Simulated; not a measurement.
# Counting the atoms in a cell of TiAu₄

TiAu₄ in the tetragonal space group I4/m, a = 6.412 Å and c = 3.910 Å. Cell and atoms were relaxed with LDA.

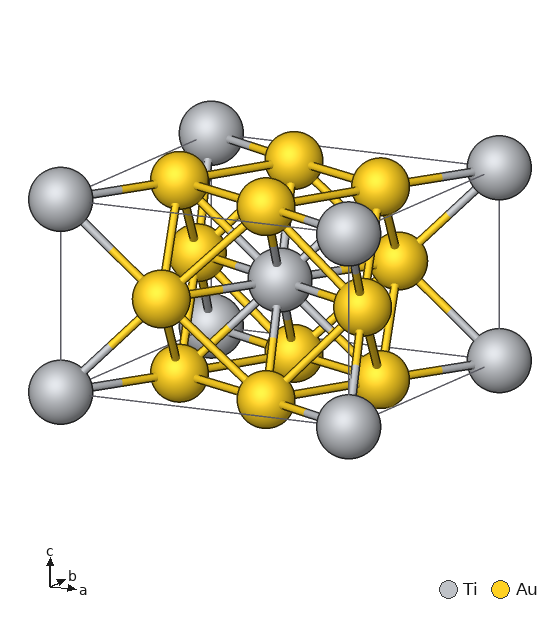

The picture shows more atoms than one cell owns: a corner is shared by eight cells, an edge by four and a face by two. That gives:

| element | place | drawn | share of each | atoms |
| --- | --- | --- | --- | --- |
| Ti | at a corner | 8 | 1/8 | 1 |
| Ti | inside | 1 | 1 | 1 |
| Au | on a face | 8 | 1/2 | 4 |
| Au | inside | 4 | 1 | 4 |

So the cell holds 2 Ti and 8 Au, which is two formula units of TiAu₄.

Its volume is 160.77 Å³ and the atoms in it weigh 1671.47 u, so the density is 1671.47 × 1.6605 / 160.77 = 17.26 g/cm³.

The structure is taken as given: this run doesn't tell whether it is the form that the compound takes at room conditions.

The run (cell relaxation, LDA, TiAu4, 5 atoms, k-mesh 10×10×10, cutoff 1142.9 eV) took 54 s on 8 threads of AMD EPYC 9R45 (Zen 5), shared host.
